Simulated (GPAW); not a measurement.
# The N K edge of AlN in polarised light

AlN in the hexagonal space group P6₃mc, a = 3.113 Å and c = 4.981 Å. Nearest to the absorbing atom are four Al at 1.89 Å. The N K edge was computed with PBE in GPAW, from dipole transitions into the empty bands. One of the 16 atoms of the repeated cell carries a full core hole. Each line is drawn as a Gaussian of 0.9 eV full width that widens to 3.5 eV at 25 eV.

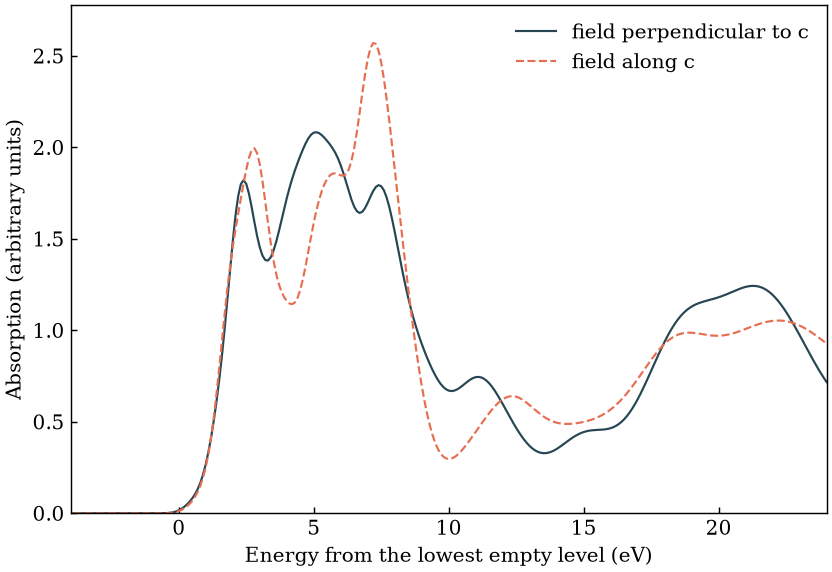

The highest maximum belongs to the field along c, at 7.2 eV; the curve for the field perpendicular to c peaks at 5.1 eV with 81 % of that height. The 1s level is round, so the dependence on direction comes from the empty p states alone. The curves are means over the equivalent atoms of the cell. The holes repeat every 5.9 Å, close enough that they may still act on each other.

Run times and hardware (GPAW, PBE, AlN, cutoff 500 eV), all on 4 MPI ranks of AMD EPYC 9R14 (Zen 4), shared host:

| run | atoms | k-mesh | spectrum's k-mesh | empty bands | core hole | wall time |
| --- | --- | --- | --- | --- | --- | --- |
| SCF | 4 | 9×9×5 | – | – | – | 6.6 s |
| core-level spectrum | 16 | 4×4×4 | 5×5×5 | 102 | FCH | 1.8 min |
